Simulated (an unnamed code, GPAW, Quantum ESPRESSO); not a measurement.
# Bands by layer and vacuum level of monolayer T-MnS2, part 5 of 8

Aim: the bands that angle-resolved photoemission would see on monolayer T-MnS2, and the vacuum level.

unnamed code, Quantum ESPRESSO 7.5 and GPAW 26.7.0; DFT, LDA, plane-wave PAW, default files, scalar-relativistic (the session's first sound run).

So far. Step 2 (The crystal that the slab is cut from): This run is spin-polarised, with a net moment of 2.92 μB a cell. At the Fermi level the DOS is 1.03 states/eV a cell, and on the broadened curves S 3p holds 52 % of the total there. Step 4 (Bands by layer): The largest force component on a free atom is 0.067 eV/Å. The relaxation held a dispersion term that this run leaves out, so the two needn't agree; the term doesn't enter the levels.

## 7. Projected DOS and spectra

Level of this step: DFT, LDA, plane waves, ultrasoft GBRV pseudopotentials, scalar-relativistic (Quantum ESPRESSO).

projwfc.x splits the states by atom and shell, which the spectra need, since each shell has its own cross section.

Input file projwfc.in:

```
&projwfc
  prefix = 'pes'
  outdir = './tmp'
  filpdos = 'pes'
  ngauss = 0
  degauss = 0.01102
  DeltaE = 0.05
  Emin = -31.74
  Emax = 10.26
/
```

Started as:

```bash
$ OMP_NUM_THREADS=1 mpirun -n 8 projwfc.x -in projwfc.in > projwfc.out
```

Output:

```text
[banner, memory and clock lines left out]
Program PROJWFC v.7.5 starts

          URL

     ./tmp/pes.save/

     IMPORTANT: XC functional enforced from input :
     Exchange-correlation= PZ
                           (   1   1   0   0   0   0   0)
     Any further DFT definition will be discarded
     Please, verify this is what you really want

     Check: negative core charge=   -0.000013

     negative rho (up, down):  2.053E-03 8.368E-04

     Gaussian broadening (read from input): ngauss,degauss=   0    0.011020

     Calling projwave ....
     one sub-group per band group will be used

     linear algebra parallelized on   4 procs

  Problem Sizes
  natomwfc =           21
  nx       =           11
  nbnd     =           23
  nkstot   =           38
  npwx     =          623
  nkb      =           54

     Atomic states used for projection
     (read from pseudopotential files):

     state #   1: atom   1 (S  ), wfc  1 (l=0 m= 1)
     state #   2: atom   1 (S  ), wfc  2 (l=1 m= 1)
     state #   3: atom   1 (S  ), wfc  2 (l=1 m= 2)
     state #   4: atom   1 (S  ), wfc  2 (l=1 m= 3)
     state #   5: atom   2 (Mn ), wfc  1 (l=0 m= 1)
     state #   6: atom   2 (Mn ), wfc  2 (l=1 m= 1)
     state #   7: atom   2 (Mn ), wfc  2 (l=1 m= 2)
     state #   8: atom   2 (Mn ), wfc  2 (l=1 m= 3)
     state #   9: atom   2 (Mn ), wfc  3 (l=0 m= 1)
     state #  10: atom   2 (Mn ), wfc  4 (l=2 m= 1)
     state #  11: atom   2 (Mn ), wfc  4 (l=2 m= 2)
     state #  12: atom   2 (Mn ), wfc  4 (l=2 m= 3)
     state #  13: atom   2 (Mn ), wfc  4 (l=2 m= 4)
     state #  14: atom   2 (Mn ), wfc  4 (l=2 m= 5)
     state #  15: atom   2 (Mn ), wfc  5 (l=1 m= 1)
     state #  16: atom   2 (Mn ), wfc  5 (l=1 m= 2)
     state #  17: atom   2 (Mn ), wfc  5 (l=1 m= 3)
     state #  18: atom   3 (S  ), wfc  1 (l=0 m= 1)
     state #  19: atom   3 (S  ), wfc  2 (l=1 m= 1)
     state #  20: atom   3 (S  ), wfc  2 (l=1 m= 2)
     state #  21: atom   3 (S  ), wfc  2 (l=1 m= 3)

 k =   0.0000000000  0.0000000000  0.0000000000
==== e(   1) =   -82.26063 eV ====
     psi = 0.985*[#   5]+0.005*[#   2]+0.005*[#  19]+0.002*[#   1]+0.002*[#  18]

    |psi|^2 = 1.000
==== e(   2) =   -51.34587 eV ====
     psi = 0.497*[#   7]+0.497*[#   8]+0.002*[#  16]+0.002*[#  17]
    |psi|^2 = 1.000
==== e(   3) =   -51.34587 eV ====
     psi = 0.497*[#   7]+0.497*[#   8]+0.002*[#  16]+0.002*[#  17]
    |psi|^2 = 1.000
==== e(   4) =   -51.34420 eV ====
     psi = 0.997*[#   6]
    |psi|^2 = 1.000
==== e(   5) =   -16.09012 eV ====
     psi = 0.385*[#   9]+0.289*[#   1]+0.289*[#  18]+0.014*[#   2]+0.014*[#  19]
          +0.007*[#   5]+0.003*[#  10]
    |psi|^2 = 0.999
==== e(   6) =   -14.10339 eV ====
     psi = 0.337*[#  15]+0.329*[#   1]+0.329*[#  18]+0.003*[#   6]
    |psi|^2 = 0.998
==== e(   7) =    -6.97524 eV ====
     psi = 0.336*[#  10]+0.286*[#   2]+0.286*[#  19]+0.037*[#   1]+0.037*[#  18]
          +0.005*[#   9]+0.004*[#   5]
    |psi|^2 = 0.992
==== e(   8) =    -6.17037 eV ====
     psi = 0.265*[#  13]+0.265*[#  14]+0.077*[#  11]+0.077*[#  12]+0.077*[#   3]
          +0.077*[#   4]+0.077*[#  20]+0.077*[#  21]
    |psi|^2 = 0.991
==== e(   9) =    -6.17037 eV ====
     psi = 0.265*[#  13]+0.265*[#  14]+0.077*[#  11]+0.077*[#  12]+0.077*[#   3]
          +0.077*[#   4]+0.077*[#  20]+0.077*[#  21]
    |psi|^2 = 0.991
==== e(  10) =    -4.22340 eV ====
     psi = 0.368*[#  11]+0.368*[#  12]+0.126*[#  13]+0.126*[#  14]
    |psi|^2 = 0.989
==== e(  11) =    -4.22340 eV ====
     psi = 0.368*[#  11]+0.368*[#  12]+0.126*[#  13]+0.126*[#  14]
    |psi|^2 = 0.989
==== e(  12) =    -2.97632 eV ====
     psi = 0.648*[#  10]+0.145*[#   2]+0.145*[#  19]+0.019*[#   9]+0.017*[#   1]
          +0.017*[#  18]+0.002*[#   5]
    |psi|^2 = 0.993
==== e(  13) =    -2.75482 eV ====
     psi = 0.476*[#   2]+0.476*[#  19]+0.025*[#  15]+0.010*[#   1]+0.010*[#  18]

    |psi|^2 = 0.997
==== e(  14) =    -1.74950 eV ====
     psi = 0.237*[#   3]+0.237*[#   4]+0.237*[#  20]+0.237*[#  21]+0.025*[#  16]
          +0.025*[#  17]
    |psi|^2 = 0.996
==== e(  15) =    -1.74950 eV ====
     psi = 0.237*[#   3]+0.237*[#   4]+0.237*[#  20]+0.237*[#  21]+0.025*[#  16]
          +0.025*[#  17]
    |psi|^2 = 0.996
==== e(  16) =     0.55379 eV ====
     psi = 0.172*[#   3]+0.172*[#   4]+0.172*[#  20]+0.172*[#  21]+0.105*[#  13]
          +0.105*[#  14]+0.049*[#  11]+0.049*[#  12]
    |psi|^2 = 0.995
[...]
psi = 0.172*[#   3]+0.172*[#   4]+0.172*[#  20]+0.172*[#  21]+0.105*[#  13]
          +0.105*[#  14]+0.049*[#  11]+0.049*[#  12]
[...]
psi = 0.069*[#   9]+0.018*[#   1]+0.018*[#  18]+0.006*[#   2]+0.006*[#  19]

[...]
psi = 0.001*[#   1]+0.001*[#  18]
[...]
psi = 0.109*[#   9]+0.028*[#   1]+0.028*[#  18]+0.009*[#   2]+0.009*[#  19]

[...]
psi = 0.381*[#  15]+0.101*[#   1]+0.101*[#  18]+0.015*[#   2]+0.015*[#  19]

[...]
psi = 0.143*[#  15]+0.031*[#   1]+0.031*[#  18]+0.005*[#   2]+0.005*[#  19]

[...]
psi = 0.284*[#   9]+0.075*[#   1]+0.075*[#  18]+0.018*[#   2]+0.018*[#  19]
          +0.004*[#  10]
[...]
k =   0.0000000000  0.0962250449  0.0000000000
[...]
+0.001*[#   1]+0.001*[#  18]
[...]
psi = 0.497*[#   7]+0.497*[#   8]+0.002*[#  16]+0.002*[#  17]
[...]
psi = 0.496*[#   7]+0.496*[#   8]+0.002*[#  16]+0.002*[#  17]
[...]
psi = 0.997*[#   6]
[...]
+0.013*[#   2]+0.013*[#  19]+0.007*[#   5]+0.002*[#  10]+0.001*[#   3]
          +0.001*[#   4]+0.001*[#  20]+0.001*[#  21]
[...]
+0.002*[#  12]+0.001*[#  13]+0.001*[#  14]
[...]
+0.006*[#   9]+0.004*[#   5]
[...]
+0.077*[#  21]+0.065*[#  11]+0.065*[#  12]+0.013*[#   2]+0.013*[#  19]
          +0.011*[#  15]+0.001*[#  16]+0.001*[#  17]
[...]
+0.077*[#   4]+0.077*[#  20]+0.077*[#  21]+0.001*[#  16]+0.001*[#  17]

[...]
+0.012*[#   4]+0.012*[#  20]+0.012*[#  21]+0.002*[#  10]
[...]
+0.009*[#   4]+0.009*[#  20]+0.009*[#  21]
[...]
+0.021*[#  18]+0.020*[#   3]+0.020*[#   4]+0.020*[#  20]+0.020*[#  21]
          +0.004*[#  11]+0.004*[#  12]+0.003*[#  13]+0.003*[#  14]+0.002*[#   5]
          +0.002*[#  16]+0.002*[#  17]
[...]
+0.006*[#  13]+0.006*[#  14]+0.005*[#   3]+0.005*[#   4]+0.005*[#  20]
          +0.005*[#  21]
[...]
k =   0.0000000000  0.3849001795  0.0000000000
[...]
psi = 0.496*[#   7]+0.496*[#   8]+0.002*[#   2]+0.002*[#  19]
[...]
+0.001*[#   4]+0.001*[#  20]+0.001*[#  21]
[...]
+0.002*[#  12]+0.001*[#   7]+0.001*[#   8]
[...]
+0.009*[#  18]+0.001*[#   5]
[...]
+0.010*[#  17]+0.008*[#  10]+0.003*[#   5]
[...]
+0.006*[#  17]
[...]
+0.003*[#  17]
[...]
+0.002*[#  15]
[...]
k =   0.0000000000  0.4811252243  0.0000000000
[...]
psi = 0.495*[#   7]+0.495*[#   8]+0.002*[#   2]+0.002*[#  19]
[...]
+0.002*[#  15]+0.002*[#   5]+0.002*[#   7]+0.002*[#   8]
[...]
+0.008*[#   9]+0.002*[#   6]+0.001*[#   7]+0.001*[#   8]
[...]
+0.007*[#  12]
[...]
+0.003*[#  16]+0.003*[#  17]+0.003*[#  20]+0.003*[#  21]
[...]
+0.007*[#  20]+0.007*[#  21]+0.002*[#  13]+0.002*[#  14]
[...]
k =   0.0000000000 -0.5773502692  0.0000000000
[...]
+0.003*[#   2]+0.003*[#  19]+0.002*[#   7]+0.002*[#   8]
[...]
+0.028*[#  19]+0.011*[#   1]+0.011*[#  18]+0.005*[#   5]
[...]
psi = 0.444*[#  13]+0.444*[#  14]+0.055*[#  11]+0.055*[#  12]
[...]
k =   0.0833333333  0.1443375673  0.0000000000
[...]
psi = 0.497*[#   7]+0.497*[#   8]
[...]
psi = 0.496*[#   7]+0.496*[#   8]+0.002*[#  16]+0.002*[#  17]
[...]
psi = 0.996*[#   6]
[...]
k =   0.0833333333  0.2405626121  0.0000000000
[...]
psi = 0.497*[#   7]+0.497*[#   8]
[...]
psi = 0.496*[#   7]+0.496*[#   8]+0.002*[#  16]+0.002*[#  17]
[...]
psi = 0.995*[#   6]
[...]
k =   0.0833333333  0.3367876570  0.0000000000
[...]
psi = 0.497*[#   7]+0.497*[#   8]+0.001*[#   2]+0.001*[#  19]
[...]
psi = 0.995*[#   6]
[...]
k =   0.0833333333  0.4330127019  0.0000000000
[...]
k =   0.0833333333  0.5292377467  0.0000000000
[...]
k =   0.1666666667  0.2886751346  0.0000000000
[...]
psi = 0.496*[#   7]+0.496*[#   8]+0.002*[#  16]+0.002*[#  17]
[...]
psi = 0.994*[#   6]
[...]
k =   0.1666666667  0.3849001794  0.0000000000
[...]
psi = 0.496*[#   7]+0.496*[#   8]+0.002*[#   2]+0.002*[#  19]
[...]
k =   0.1666666667  0.4811252243  0.0000000000
[...]
psi = 0.496*[#   7]+0.496*[#   8]+0.002*[#   2]+0.002*[#  19]
[...]
k =   0.1666666667  0.5773502692  0.0000000000
[...]
psi = 0.496*[#   7]+0.496*[#   8]+0.002*[#   2]+0.002*[#  19]
[...]
k =   0.2500000000  0.4330127018  0.0000000000
[...]
psi = 0.496*[#   7]+0.496*[#   8]+0.002*[#   2]+0.002*[#  19]
[...]
psi = 0.496*[#   7]+0.496*[#   8]
[...]
+0.004*[
[... cut ...]
  17]+0.012*[#   1]+0.012*[#  18]+0.009*[#   9]
[...]
k =   0.0000000000  0.2886751346  0.0000000000
[...]
psi = 0.497*[#   7]+0.497*[#   8]+0.001*[#   2]+0.001*[#  19]
[...]
psi = 0.496*[#   7]+0.496*[#   8]+0.002*[#  16]+0.002*[#  17]
[...]
psi = 0.995*[#   6]
[...]
+0.001*[#   1]+0.001*[#  11]+0.001*[#  12]+0.001*[#  18]
[...]
k =   0.0000000000  0.3849001795  0.0000000000
[...]
psi = 0.496*[#   7]+0.496*[#   8]+0.002*[#   2]+0.002*[#  19]
[...]
+0.002*[#   8]+0.002*[#  11]+0.002*[#  12]
[...]
+0.006*[#  12]+0.002*[#   5]
[...]
+0.008*[#  14]+0.007*[#  10]+0.004*[#   5]
[...]
+0.004*[#  16]+0.004*[#  17]
[...]
+0.008*[#   1]+0.008*[#  18]+0.004*[#  10]+0.002*[#   6]
[...]
+0.005*[#   3]+0.005*[#   4]+0.005*[#  20]+0.005*[#  21]
[...]
+0.011*[#  20]+0.011*[#  21]+0.001*[#  16]+0.001*[#  17]
[...]
+0.004*[#  15]+0.003*[#   9]
[...]
+0.007*[#   5]+0.002*[#   2]+0.002*[#  19]
[...]
+0.002*[#  20]+0.002*[#  21]
[...]
+0.001*[#   3]+0.001*[#   4]+0.001*[#  20]+0.001*[#  21]
[...]
k =   0.0000000000  0.4811252243  0.0000000000
[...]
+0.003*[#   9]+0.002*[#  16]+0.002*[#  17]
[...]
+0.001*[#  17]
[...]
+0.001*[#  17]+0.001*[#  20]+0.001*[#  21]
[...]
+0.003*[#  21]+0.002*[#   5]+0.002*[#   7]+0.002*[#   8]
[...]
+0.004*[#  16]+0.004*[#  17]
[...]
+0.005*[#  17]+0.003*[#  15]
[...]
+0.001*[#   7]+0.001*[#   8]
[...]
+0.001*[#   6]
[...]
+0.003*[#   3]+0.003*[#   4]+0.003*[#  20]+0.003*[#  21]
[...]
+0.006*[#  20]+0.006*[#  21]
[...]
+0.107*[#  14]+0.051*[#  10]+0.022*[#   1]+0.022*[#  18]+0.016*[#   3]
          +0.016*[#   4]+0.016*[#  20]+0.016*[#  21]+0.009*[#   9]+0.002*[#  16]
          +0.002*[#  17]
[...]
+0.124*[#  21]+0.017*[#  13]+0.017*[#  14]
[...]
+0.036*[#  18]+0.017*[#   3]+0.017*[#   4]+0.017*[#  20]+0.017*[#  21]
          +0.010*[#   2]+0.010*[#  19]+0.008*[#  13]+0.008*[#  14]+0.006*[#   5]

[...]
+0.065*[#  18]+0.023*[#   2]+0.023*[#  19]+0.010*[#   3]+0.010*[#   4]
          +0.010*[#  20]+0.010*[#  21]+0.005*[#  13]+0.005*[#  14]+0.001*[#  11]
          +0.001*[#  12]
[...]
psi = 0.011*[#  13]+0.011*[#  14]+0.009*[#   9]+0.005*[#  10]+0.005*[#  15]
          +0.003*[#  16]+0.003*[#  17]+0.003*[#   1]+0.003*[#  18]+0.001*[#   2]
          +0.001*[#  19]
    |psi|^2 = 0.061
==== e(  21) =     6.36676 eV ====
     psi = 0.016*[#  15]+0.011*[#   9]+0.004*[#  11]+0.004*[#  12]+0.001*[#   3]
          +0.001*[#   4]+0.001*[#  20]+0.001*[#  21]+0.001*[#  10]+0.001*[#  16]
          +0.001*[#  17]
    |psi|^2 = 0.046
==== e(  22) =     7.04457 eV ====
     psi = 0.004*[#  11]+0.004*[#  12]+0.004*[#  10]+0.001*[#  15]+0.001*[#   2]
          +0.001*[#  19]
    |psi|^2 = 0.018
==== e(  23) =     7.56661 eV ====
     psi = 0.008*[#  15]+0.003*[#  16]+0.003*[#  17]+0.002*[#   2]+0.002*[#  19]
          +0.002*[#   3]+0.002*[#   4]+0.002*[#  20]+0.002*[#  21]
    |psi|^2 = 0.029

 k =   0.0000000000 -0.5773502692  0.0000000000
==== e(   1) =   -79.19633 eV ====
     psi = 0.982*[#   5]+0.003*[#   3]+0.003*[#   4]+0.003*[#  20]+0.003*[#  21]
          +0.003*[#   9]
    |psi|^2 = 1.000
==== e(   2) =   -48.41781 eV ====
     psi = 0.494*[#   7]+0.494*[#   8]+0.002*[#   2]+0.002*[#  19]+0.001*[#  16]
          +0.001*[#  17]+0.001*[#   1]+0.001*[#  18]
    |psi|^2 = 1.000
==== e(   3) =   -48.39420 eV ====
     psi = 0.496*[#   7]+0.496*[#   8]+0.001*[#   3]+0.001*[#   4]+0.001*[#  16]
          +0.001*[#  17]+0.001*[#  20]+0.001*[#  21]
    |psi|^2 = 1.000
==== e(   4) =   -48.38179 eV ====
     psi = 0.993*[#   6]+0.001*[#   3]+0.001*[#   4]+0.001*[#  20]+0.001*[#  21]

    |psi|^2 = 1.000
==== e(   5) =   -13.98642 eV ====
     psi = 0.332*[#   1]+0.332*[#  18]+0.150*[#  16]+0.150*[#  17]+0.0
```

Numbers from this step:

```
share of occupied states in no projected shell : 0.0057 of the occupied states in the window
DOS at the Fermi level                         : 0.8407 states/eV/cell
```

This run's widths, added to any smearing of the DOS itself: Gaussian 0.6 eV, Lorentzian 0.05 eV. Table of intensity by binding energy, zero at the Fermi level; values in % of the maximum within 13 eV:

```tsv
binding energy (eV)	21.2 eV	40.8 eV	100 eV	1486.7 eV	8047.8 eV
-1	0.447	0.344	0.367	0.158	0.0401
0	15.6	9.24	10.6	5.05	1.05
1	73.6	58.4	61.6	24.8	5.28
2	96.2	96.3	96.4	34.5	8.21
3	99.1	88.8	91.0	34.1	7.39
4	88.4	75.9	78.7	32.9	9.65
5	65.4	45.1	49.6	24.9	8.48
6	14.4	8.72	9.96	5.70	2.47
7	0.451	0.338	0.365	0.202	0.0912
8	0.192	0.166	0.176	0.120	0.0712
9	0.119	0.125	0.130	0.127	0.0975
10	0.0820	0.134	0.138	0.211	0.191
11	-	0.404	0.405	0.926	0.912
12	-	36.5	36.3	92.2	92.2
13	-	7.79	7.99	24.0	24.5
14	-	3.82	3.95	12.9	13.8
15	-	0.131	0.135	0.359	0.374
16	-	0.0477	0.0489	0.0954	0.0922
```

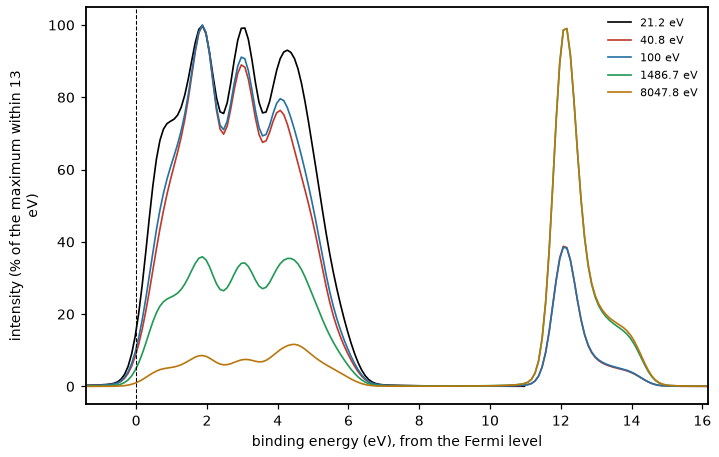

Intensity, plotted against binding energy.

Spectra as before, but with a recipe of its own (widths, and in some runs the light), which changes peak heights and what is resolved: Gaussian 0.6 eV, Lorentzian 0.05 eV plus 0 times the binding energy, linear light, analyser at 54.7°, emission 75° from the normal, Fermi edge at 20 K; some photon energies differ too.

(Part 5 of 8 ends here.)

[Logs are printed without paths, hosts, clocks, repeated set-up lines and the standing remarks that a program may print on its own settings, such as how far it seeks lower states.]

[Hosts, paths, dates, database ids (printed as entryN), source tags and the programs' standing remarks are cut or masked in the printed files.]

[Maps of the electrostatic potential energy from the unnamed code leave out the sawtooth potential of an applied field or a dipole correction, so their vacuum need not be flat; work functions include it.]
